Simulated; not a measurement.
# BGeH (singlet): trial inputs and their diagnosis at distance B2–H3 = 1.188 Å

2 inputs are run for BGeH (singlet) as typed; the log has to tell whether the result can be used and what must change.

Method: the settings change from run to run; program: unnamed code, Gaussian basis.

28 further runs of the same task are left out: 2 for a mislabelled method, 1 for a known fault of the program, 22 that didn't finish, 3 set aside as unsound or not needed.

### 1 What is computed

The geometry derives from a PBE0/def2-TZVP stationary point (not a proven minimum). One bond is set to the value named and the two fragments are kept rigid. No spin-orbit coupling is included. The filled d shell of Ge may be among the frozen orbitals whatever the setting's name suggests; the logs give the count.

3 atoms, charge 0, spin multiplicity 1.

Atoms are counted from 1 here; the program's logs count them from 0.

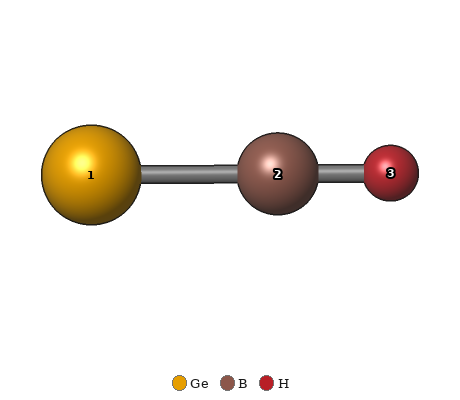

The geometry (germanium amber, boron brown, hydrogen red); atoms are numbered from 1 in the order of the file.

### 2 Try 1

Input file in.yaml:

```yaml
crystal:
  periodic: [false, false, false]
  atoms:
    - {symbol: Ge, position_ang: [0.000000, 0.000000, 1.704490]}
    - {symbol: B, position_ang: [0.000000, 0.000000, -0.258320]}
    - {symbol: H, position_ang: [0.000000, 0.000000, -1.446169]}
basis:
  gaussian: {orbitals: def2-SVP, point_charges: [{charge: -0.50, position_ang: [4.362, 0.403, 0.727]}]}
magnetization: {spin_polarized: false}
hamiltonian: {pseudopotentials: {relativity: none}}
correlation: {method: sc_nevpt2, electrons: valence}
```

Started as:

```sh
$ dft run in.yaml --threads 1 --pin off --events-out ev --progress --plain --max-ram 2393MiB
```

The log of the run:

```text
Error: this correlation method needs an active space: name one as the reference
```

Wall time 0.03 s (1 thread of Arm Neoverse V2, shared host).

What is wrong: The run was refused. This method needs an active space and has none. To mend it, add an active_space block.

### 3 Try 2

Input file in.yaml:

```yaml
crystal:
  periodic: [false, false, false]
  atoms:
    - {symbol: Ge, position_ang: [0.000000, 0.000000, 1.704490]}
    - {symbol: B, position_ang: [0.000000, 0.000000, -0.258320]}
    - {symbol: H, position_ang: [0.000000, 0.000000, -1.446169]}
basis:
  gaussian: {orbitals: STO-3G}
correlation: {active_space: {ras: {orbitals: [4, 0, 5], electrons: 5, max_holes: 2, max_particles: 2}, fixed_orbitals: true}}
```

The command is unchanged.

The log of the run:

```text
Functional definition: HF
  name "HF"
  cite "Fock, Z. Phys. 61, 126 (1930) doi:10.1007/BF01340294"
  parent pbe
  exchange = exact_x
  correlation = 0
247 factors; integrals over basis functions are off by at most 3.5e-5 eV
mean field evaluation 1: about -56503.2573 eV, gradient 1.3e1 eV
mean field evaluation 2: about -56503.2570 eV, gradient 1.3e1 eV
mean field evaluation 4: about -56504.2035 eV, gradient 1.7e0 eV
mean field evaluation 8: about -56504.2379 eV, gradient 7.2e-3 eV
mean field evaluation 16: about -56497.8461 eV, gradient 9.2e-1 eV
mean field evaluation 32: about -56498.3444 eV, gradient 3.3e0 eV
mean field -56504.23787383 eV, -2076.4924419154 hartree, gradient 7.9e-6 eV, S^2 0.000000; 6 other end points of the search recorded, 0 dependent functions left out
reference -56504.23787383 eV, -2076.4924419154 hartree; 19, 19 occupied and 5, 5 virtual orbitals, 247 factors
Error: 5 electrons in 9 orbitals form no window around the highest filled level of the reference
```

Run time: 0.21 s. Hardware: 1 thread of Arm Neoverse V2, shared host.

Diagnosis: The run stopped with an error. The electron count of the restricted space is wrong. Fix: count the correlated electrons again.

### 4 How the runs ended

```
try                 level                ended                                                cause    time
  1  'sc_nevpt2'/def2-SVP              refused       this method needs an active space and has none  0.03 s
  2           CISD/STO-3G  stopped by an error  the electron count of the restricted space is wrong  0.21 s
```

1 refused, 1 stopped by an error.
